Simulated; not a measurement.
# RbOs2: from a guess to a relaxed structure, part 3 of 4

Aim: relax a trial structure of RbOs2 and see where it ends.

DFT PBE, scalar-relativistic, plane waves, PAW.

## (5) Full relaxation

The end of the coarse run is the new start.

Input file input.yaml:

```yaml
crystal:
  lattice:
    - [4.693948993, 0.0, 0.0]
    - [0.0, 4.693948993, 0.0]
    - [0.0, 0.0, 29.57052352]
  atoms:
    - { symbol: Rb, position: [0.0, 0.0, 0.2874484111] }
    - { symbol: Os, position: [0.5, 0.5, 0.3229990135], spin: 0.38 }
    - { symbol: Os, position: [0.5, 0.5, 0.2518978086], spin: 0.38 }
  periodic: [true, true, false]
basis:
  ecutwfc: 420
kpoints:
  mp_grid: { grid: [10, 10, 1] }
hamiltonian:
  xc: pbe
scf:
  occupations: { method: gaussian, width: 0.1 }
output:
  forces: true
  stress: true
  eigenvalues: true
  populations: true
  write_density: true
  write_potential: true
  elf: true
  volumetric_format: npy
magnetization:
  spin_polarized: true
relax:
  adjacent_minimum: "off"
  f_tol: 0.01
  max_steps: 80
  cell: { stress_2d_tol: 0.02 }
```

The run is started by

```sh
dft run input.yaml --threads 1 --pin off --max-ram 2048MiB --backend cpu --events-out ev --progress --plain --runs-dir out
```

The program printed:

```text
Warning: RAYON_NUM_THREADS=1 ignored (pool sized by the plan → 1); use --threads N
Engine: dft, aarch64-unknown-linux-gnu
Pseudopotentials: kind: paw
Pseudopotential: Rb, paw, valence charge 9, recommended cutoff 420 eV (normal), Rb.paw
Pseudopotential: Os, paw, valence charge 16, recommended cutoff 420 eV (normal), Os.paw
Functional definition: PBE
  parameter kappa = 0.804
  parameter beta = 0.06672455060314922
  exchange = pbe_x(kappa = kappa, mu = beta*pi^2/3)
  correlation = pbe_c(beta = beta)
Crystal: 3 atoms, lattice volume = 651.532 Å³
Basis set: ecut = 420 eV, 12739 PW (Γ), exchange–correlation on 64×64×400 points (8 copies of the dense FFT grid, shifted against one another)
Bands: 26, of which v1, the nominal top of the filled ones, is band 21 counted from 1 (20 counted from 0)
Symmetry: 16 space group operations
Space group: P4/mmm (ITA 123), of the structure as read, at distance tolerance 8.7e-5 Å
Magnetic group: BNS 123.339 (UNI 999), of the structure as read, at distance tolerance 8.7e-5 Å
k-points: 21 of 100
Non-local potential: Rb, projectors of the file, l = 0: 3, l = 1: 2, l = 2: 2
Non-local potential: Os, projectors of the file, l = 0: 3, l = 1: 2, l = 2: 2, l = 3: 1
PAW form: soft (Blöchl's): semilocal exchange-correlation on the pseudo side does not see the compensation charge
PAW one-centre angular grid: Rb, 110 points (default); XC on 64 Gauss nodes
PAW one-centre angular grid: Os, 590 points (default); XC on 64 Gauss nodes
Initial density: superposition of atomic densities (neutral atoms: chi_scale 0, normalization atom)
Starting moments: Σ|m| = 0.76 μB on 2 of 3 sites
Initial wavefunctions: pseudopotential atomic-orbital guess
Functional: x = pbe(κ = 0.804, μ = 0.2195149727645171), c = pbe(β = 0.06672455060314922)
SCF iter   1: F=—  HF=-26026.716021 eV  |F-HF|=—  |Δ(HF+E_count)|=         —  Δρ=1.42e-2 (↑1.42e-2 ↓1.16e-2)  dr2=8.29e0  dr2_m=4.43e-2  M=0.829 μB ∫|m|=0.838 μB  β_m=0.30  ethr=3.10e-3  ⟨swp⟩=13.6  Hψ=7852  notcnv=0
Mixer restart at iter 1: flushing history
preconditioner: auto → LDOS  [metal: Δε(μ)=0.020 eV  Ē_g=6.135 eV  σ=0.100 eV  W_gap=0.11  n_scr=60 (ndim 8)  ℏωp=7.0 eV  f_vac=0.773  D(μ)=7.94/eV (n_scr^D=40)]
spin=Collinear: LDOS preconditioning applied to the charge; magnetization (m = ρ↑ − ρ↓) channel mixes plain (no charge-response kernel on spin).
SCF iter   2: F=—  HF=-26026.143191 eV  |F-HF|=—  |Δ(HF+E_count)|=   5.73e-1  Δρ=8.32e-3 (↑8.32e-3 ↓6.01e-3)  dr2=1.55e0  dr2_m=2.18e-2  M=0.847 μB ∫|m|=0.862 μB  β_m=0.40  ethr=3.10e-3  ⟨swp⟩=3.0  Hψ=2373  notcnv=0  defer=30
SCF iter   3: F=—  HF=-26026.797634 eV  |F-HF|=—  |Δ(HF+E_count)|=   6.54e-1  Δρ=2.64e-3 (↑2.64e-3 ↓1.83e-3)  dr2=6.41e-2  dr2_m=4.84e-3  M=0.897 μB ∫|m|=0.923 μB  β_m=0.50  ethr=3.10e-3  ⟨swp⟩=3.3  Hψ=2009  notcnv=0  defer=30
SCF iter   4: F=—  HF=-26026.988387 eV  |F-HF|=—  |Δ(HF+E_count)|=         —  Δρ=1.33e-3 (↑1.18e-3 ↓1.33e-3)  dr2=1.13e-2  dr2_m=7.08e-3  M=1.034 μB ∫|m|=1.073 μB  β_m=0.50  ethr=1.56e-4  ⟨swp⟩=3.9  Hψ=2826  notcnv=0  defer=10
SCF iter   5: F=—  HF=-26027.010452 eV  |F-HF|=—  |Δ(HF+E_count)|=   2.21e-2  Δρ=9.46e-4 (↑6.54e-4 ↓9.46e-4)  dr2=5.01e-3  dr2_m=3.04e-3  M=1.047 μB ∫|m|=1.094 μB  β_m=0.75  ethr=2.76e-5  ⟨swp⟩=2.6  Hψ=1708  notcnv=0  defer=9
SCF iter   6: F=—  HF=-26027.018636 eV  |F-HF|=—  |Δ(HF+E_count)|=   8.18e-3  Δρ=5.50e-4 (↑1.12e-4 ↓5.50e-4)  dr2=6.95e-4  dr2_m=5.66e-4  M=1.064 μB ∫|m|=1.123 μB  β_m=0.87  ethr=1.22e-5  ⟨swp⟩=3.0  Hψ=2222  notcnv=0  defer=9
SCF iter   7: F=—  HF=-26027.019590 eV  |F-HF|=—  |Δ(HF+E_count)|=   9.54e-4  Δρ=3.63e-4 (↑6.13e-5 ↓3.63e-4)  dr2=2.06e-4  dr2_m=2.45e-4  M=1.071 μB ∫|m|=1.132 μB  β_m=0.94  ethr=1.69e-6  ⟨swp⟩=2.7  Hψ=2121  notcnv=0  defer=9
SCF iter   8: F=—  HF=-26027.020354 eV  |F-HF|=—  |Δ(HF+E_count)|=   7.65e-4  Δρ=1.23e-4 (↑5.00e-5 ↓1.23e-4)  dr2=1.25e-4  dr2_m=2.05e-5  M=1.078 μB ∫|m|=1.141 μB  β_m=0.95  ethr=5.04e-7  ⟨swp⟩=2.8  Hψ=2224  notcnv=0  defer=9
SCF iter   9: F=—  HF=-26027.020393 eV  |F-HF|=—  |Δ(HF+E_count)|=   3.88e-5  Δρ=3.03e-5 (↑2.59e-5 ↓3.03e-5)  dr2=9.55e-6  dr2_m=2.47e-6  M=1.078 μB ∫|m|=1.140 μB  β_m=0.93  ethr=3.05e-7  ⟨swp⟩=2.7  Hψ=2150  notcnv=0  defer=9
SCF iter  10: F=—  HF=-26027.020692 eV  |F-HF|=—  |Δ(HF+E_count)|=   2.99e-4  Δρ=8.78e-6 (↑8.59e-6 ↓8.78e-6)  dr2=4.45e-7  dr2_m=2.54e-7  M=1.078 μB ∫|m|=1.139 μB  β_m=0.96  ethr=2.33e-8  ⟨swp⟩=2.9  Hψ=2207  notcnv=0  defer=9
SCF iter  11: F=—  HF=-26027.020693 eV  |F-HF|=—  |Δ(HF+E_count)|=   1.59e-6  Δρ=1.69e-6 (↑1.69e-6 ↓1.53e-6)  dr2=9.60e-8  dr2_m=5.28e-10  M=1.077 μB ∫|m|=1.139 μB  β_m=0.91  ethr=1.08e-9  ⟨swp⟩=3.0  Hψ=2280  notcnv=0  defer=9
SCF iter  12: F=-26027.020693 eV  HF=-26027.020693 eV  |F-HF|=3.76e-9  |Δ(HF+E_count)|=   8.16e-9  Δρ=5.06e-7 (↑4.87e-7 ↓5.06e-7)  dr2=7.76e-9  dr2_m=4.34e-10  M=1.077 μB ∫|m|=1.139 μB  ethr=2.34e-10  ⟨swp⟩=14.7  Hψ=10421  notcnv=0
SCF 1 converged in 12 iterations: F = -26027.020693 eV  dr2 = 7.76e-9
relax step   1: F+E_penalty+E_count = -26027.02069346 eV  Δ(F+E_penalty+E_count) = +0.000e0 eV  max|allowed force component| = 1.365e-1 eV/Å  Δτ_max = 0.0000 Å  P = +0.335 N/m  Ω = 651.532 Å³  fix = [c, alpha, beta]  reactions: c +0.000 N/m  (12 SCF iters, dr2 threshold 1.00e-7 eV, accepted)
[... from here on, the SCF cycles and remarks between the steps are left out ...]
relax step   2: F+E_penalty+E_count = -26027.02398672 eV  Δ(F+E_penalty+E_count) = -3.293e-3 eV  max|allowed force component| = 1.016e-1 eV/Å  Δτ_max = 0.0031 Å  P = +0.260 N/m  Ω = 656.754 Å³  energy of the carried Pulay correction = -8.107e-5 eV  fix = [c, alpha, beta]  reactions: c +0.000 N/m  (8 SCF iters, dr2 threshold 3.00e-7 eV, accepted)
relax step   3: F+E_penalty+E_count = -26027.02858980 eV  Δ(F+E_penalty+E_count) = -4.603e-3 eV  max|allowed force component| = 1.489e-1 eV/Å  Δτ_max = 0.0004 Å  P = +0.095 N/m  Ω = 669.979 Å³  energy of the carried Pulay correction = -2.835e-4 eV  fix = [c, alpha, beta]  reactions: c +0.000 N/m  (8 SCF iters, dr2 threshold 3.00e-7 eV, accepted)
relax step   4: F+E_penalty+E_count = -26027.02960471 eV  Δ(F+E_penalty+E_count) = -1.015e-3 eV  max|allowed force component| = 3.912e-2 eV/Å  Δτ_max = 0.0016 Å  P = +0.005 N/m  Ω = 677.829 Å³  energy of the carried Pulay correction = -4.018e-4 eV  fix = [c, alpha, beta]  reactions: c +0.000 N/m  (7 SCF iters, dr2 threshold 3.00e-7 eV, accepted)
relax step   5: F+E_penalty+E_count = -26027.02962103 eV  Δ(F+E_penalty+E_count) = -1.632e-5 eV  max|allowed force component| = 1.140e-2 eV/Å  Δτ_max = 0.0007 Å  P = +0.001 N/m  Ω = 678.257 Å³  energy of the carried Pulay correction = -4.082e-4 eV  fix = [c, alpha, beta]  reactions: c +0.000 N/m  (7 SCF iters, dr2 threshold 9.56e-8 eV, accepted)
relax step   6: F+E_penalty+E_count = -26027.02962147 eV  Δ(F+E_penalty+E_count) = -4.414e-7 eV  max|allowed force component| = 5.344e-5 eV/Å  Δτ_max = 0.0002 Å  P = +0.000 N/m  Ω = 678.356 Å³  energy of the carried Pulay correction = -4.097e-4 eV  fix = [c, alpha, beta]  reactions: c +0.000 N/m  (5 SCF iters, dr2 threshold 8.12e-9 eV, accepted)
relax step   7: F+E_penalty+E_count = -26027.03003163 eV  Δ(F+E_penalty+E_count) = -4.102e-4 eV  max|allowed force component| = 3.092e-4 eV/Å  Δτ_max = 0.0000 Å  P = +0.001 N/m  Ω = 678.356 Å³  fix = [c, alpha, beta]  reactions: c +0.000 N/m  stress off target by 1.17e-3 N/m on what of the cell is left free  SCF on the basis re-selected at this cell (its energy is not comparable with the rows above)  (16 SCF iters)
basis re-selected at this cell: Δ(F+E_penalty+E_count) = -4.102e-4 eV, ΔP = +0.001 N/m vs the last step (what re-selecting the basis moved, of the pressure what is left beyond the Pulay correction that the steps carried, after the strain that the cell walked since its last selection, with what the two solves' SCF thresholds leave and, on support functions, any second-order correction that the steps lacked; it is no measure of the basis error at this ecutwfc). The dense FFT grid was sized anew with the basis: this SCF ran on 36×36×200 points, the steps before it on 32×32×200, so part of this shift can come from that change (see relax.cell in the input reference). This SCF's stress stands 1.17e-3 N/m from its target on what of the cell is left free (relax.cell.stress_2d_tol is 2.00e-2 N/m) and its largest allowed force component is 3.09e-4 eV/Å (relax.f_tol is 1.00e-2 eV/Å): within both
WARN: The output density's exchange-correlation potential varies sharply where the density is thin. Do not read a vacuum level from v_tot or v_xc, or from such a field of the output density. On a cell that repeats whose density bears no net charge and no dipole along the vacuum's axis use v_es (v_loc + v_h of the components); under efield.dipole_correction with no amplitude use v_es + v_field, which holds any external_charges[].barrier, or the levels of the report's work_function block, which leave it out; under a non-zero efield.amplitude the vacuum is tilted and has no level; on a cell that repeats and bears such a dipole with no correction it is tilted too, and efield.dipole_correction with no amplitude gives each side of its ramp a level where efield: is served; in a cell that repeats whose density bears a net charge (total_charge, or a fill off its count) it is curved and has none; of a slab under crystal.periodic whose density bears no net charge use v_es, which has a level on each side, short of where the two are joined; of another it falls or rises all the way out and has none; of a slab beside external_charges read slab_vacuum_level instead, which it has where they leave it neutral. The grid or the basis barely resolves most such structure, and the values can differ between equally converged runs; as a rule a tighter scf.convergence.dr2_threshold does not remove it. Where the density itself ripples (under the LDA too) a higher basis.ecutwfc lessens it. The files hold the spikes' plane waves up to the density's cutoff. Files: v_tot_of_output_density and the like, and their columns of v_z.tsv (output.write_potential); v_xc_of_output_density and the like, and their columns of v_comp_z.tsv (output.write_potential_components). Measured: with its Gaussian average of σ = 0.25 Å subtracted twice, the exchange-correlation potential is over 0.1 eV at 38 of the grid points where the equally averaged density (valence and model cores) is under 1e-3 e/Å³, and 0.149 eV at the most among them, at an averaged density of 6.8e-4 e/Å³. The input density's (outcome.potential() and, of a run that writes arrays, v_tot and v_xc) is over 0.1 eV, so measured, at 30 points of its own thin density, 0.148 eV at the most. See output.write_potential in the manual, Limitations
SCF converged after 16 iterations
Magnetization: 1.1337 μB (21.0669 up, 19.9331 down)
Absolute magnetization: 1.2061 μB (∫|ρ↑−ρ↓|, with the PAW one-centre terms)
Spin contamination: 0.0136 ħ² per cell (⟨S²⟩ above its minimum at these occupations)
Per-site moments (μB) at R_I (Å): [(-0.004663040650473847, 1.4629555428150243), (0.3404402643159856, 0.8683859757110701), (0.34044026431598556, 0.8683859757110701)]
Free energy (F): -26027.030032 eV
Harris-Foulkes:  -26027.030032 eV  (|F-HF|=7.28e-12)
Internal energy: -26027.001391 eV  (E = F + TS)
E sigma→0 (E₀):  -26027.015711 eV
Entropy (-TS):   -0.028641 eV (-9.547 meV/atom)
Fermi energy:    -3.555312 eV
--- Per-component energies (eV) ---
  E_band       = -1192.291837
  E_kinetic    = 1313.365114
  E_local      = -45759.211542  (includes V_loc(G=0)·N_el)
  E_nonlocal   = 175.179815
  E_hartree    = 22114.478860
  E_xc         = -655.622734
  E_vxc        = -693.163112  (∫ρ·V_xc dr)
  E_paw        = -20642.652055  (= ΣΔE_a)
  E_vpaw       = -457.419658  (= ΣTr[D̂ρ^β])
  E_aug_tail   = -0.000142  (compensation charges beyond the density's cutoff)
  E_ewald      = 17427.461293
  E_smearing   = -0.028641  (= −TS)
  E_closure    = 0.000000  (closes the sum)
  Σ components = -26027.030032   (vs F -26027.030032, Δ=0.00e0)
--- Forces (eV/Å), atoms counted from 1 ---
  atom   1  Rb     0.00000000    -0.00000000     0.00000000
  atom   2  Os    -0.00000000     0.00000000    -0.00030923
  atom   3  Os    -0.00000000     0.00000000     0.00030923
  max |Σ_I F_I| component: 1.62e-27 eV/Å
--- 2D stress c σ (N/m, compression-positive) ---
        0.001165      -0.000000      -0.000000
       -0.000000       0.001165       0.000000
       -0.000000       0.000000       0.000000
  P = ½ c Tr σ = 0.0012 N/m
--- Band table (eV; the first three rows and the last of 42) ---
  k-point 0 ↑: bands = ["-89.8283", "-89.4973", "-51.2183", "-48.9270", "-48.9270", "-48.7877", "-48.5985", "-48.5985", "-30.0658", "-14.2741", "-14.1818", "-14.1818", "-8.6342", "-7.5963", "-7.5963", "-7.0862", "-5.8201", "-5.2581", "-4.7190", "-4.2809", "-3.7955", "-3.1536", "-3.1536", "-2.9258", "-1.6459", "-0.0559"]
[... 3 lines left out ...]
--- Relaxed structure (6 steps of the walk, 6 accepted, 1 SCFs on fresh bases) ---
  F+E_penalty+E_count = -26027.03003163 eV   max|allowed force component| = 3.092e-4 eV/Å   (the final SCF, on the basis selected at the relaxed cell)
  cell:  # Å, volume = 678.3559 Å³
    - [4.789600450931434, -5.21399096384367e-35, 8.624564564830187e-116]
    - [-5.21399096384367e-35, 4.789600450931434, -2.3957124913539847e-113]
    - [5.433226685982218e-115, -1.5092297056995479e-112, 29.57052352]
  atoms:
    - { symbol: Rb, position: [2.184221947201379e-34, -1.2354427951187193e-36, 0.2874484110666667] }
    - { symbol: Os, position: [0.49999999999999994, 0.49999999999999994, 0.3230442996804089] }
    - { symbol: Os, position: [0.49999999999999994, 0.49999999999999994, 0.2518525224529245] }
--- Löwdin populations: 3 sites ---
  site symbol       q [e]    m [muB]
     0     Rb      8.3073    -0.0086
     1     Os     16.2487     0.5735
     2     Os     16.2487     0.5735
  spilling = 0.004765 (of n_electrons = 41.000000)
```

Run time: 6.1 min. Hardware: 1 thread of Arm Neoverse V2, shared host; peak memory 1.1 GiB.

Step by step:

| step | energy from step 1 (eV/cell) | largest force component (eV/Å) | area (Å²) |
| --- | --- | --- | --- |
| 1 | 0.0000 | 0.1365 | 22.033 |
| 2 | -0.0033 | 0.1016 | 22.210 |
| 3 | -0.0079 | 0.1489 | 22.657 |
| 4 | -0.0089 | 0.0391 | 22.922 |
| 5 | -0.0089 | 0.0114 | 22.937 |
| 6 | -0.0089 | 0.0001 | 22.940 |
| 7 | -0.0093 | 0.0003 | 22.940 |

Step 1 is the start. The plane-wave basis is chosen anew at step 7, where the geometry repeats and the energy can jump.

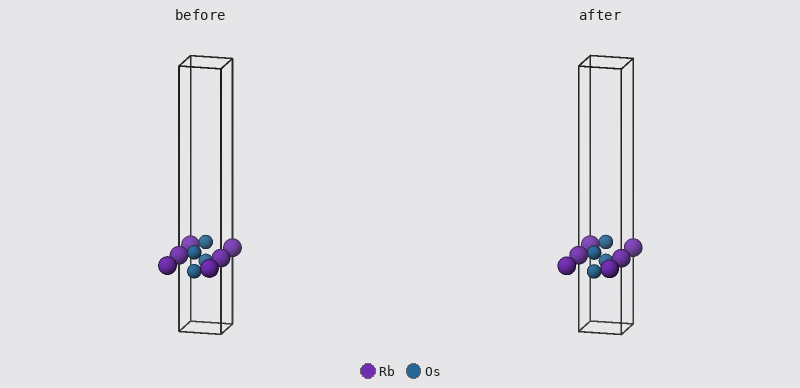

The sheet before (left) and after (right) the relaxation, at one scale.

```
                                                 before            after
                                 a (Å)            4.694            4.790
                                 b (Å)            4.694            4.790
                                 γ (°)             90.0             90.0
                        area (Å²/atom)             7.34             7.65
thickness between outermost nuclei (Å)             2.10             2.11
                 shortest distance (Å)            2.102            2.105
                           layer group  p4/mmm (No. 61)  p4/mmm (No. 61)
```

Per atom:

```
atom  moment in the atom's sphere (μB)  Löwdin electrons
 Rb1                              0.00              8.31
 Os2                              0.34             16.25
 Os3                              0.34             16.25
```

The Löwdin counts miss 0.20 of the 41 electrons, which the atomic orbitals do not span, so they are no charges.

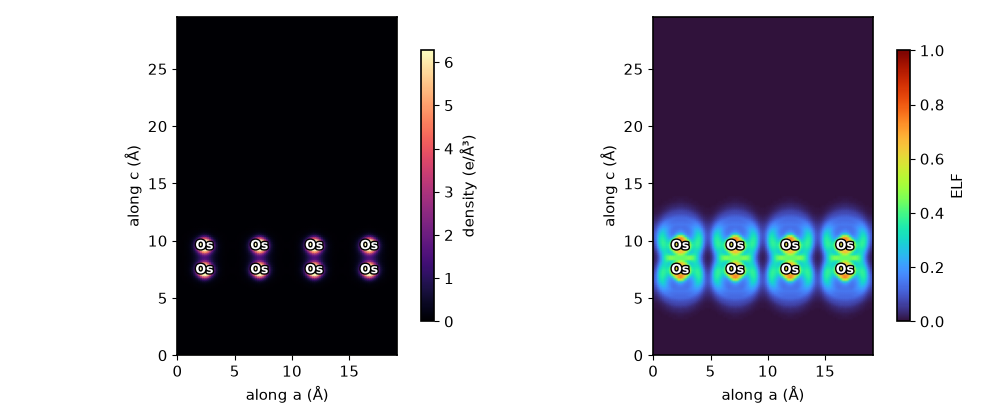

Density (left) and ELF (right) in a lattice plane of the grid's cell (edges 4.79 and 29.57 Å, at 0.500 of the third edge), which holds Os. Only atoms in the plane are labelled; the density scale stops at 6.27 e/Å³. Both are smooth fields of the valence electrons: close to the nuclei they are not physical.

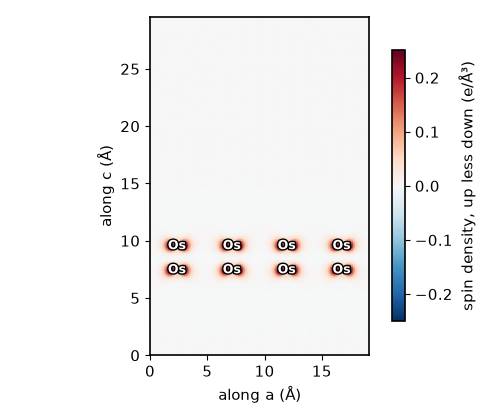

Spin density in a lattice plane of the grid's cell (edges 4.79 and 29.57 Å, at 0.500 of the third edge), which holds Os.

Outside the cores ELF peaks at 0.52 beside Os, off the lines to its neighbours, 1.4 Å from Os; 0.46 outside the outer layer, 1.2 Å from Os.

(Part 3 of 4 ends here.)
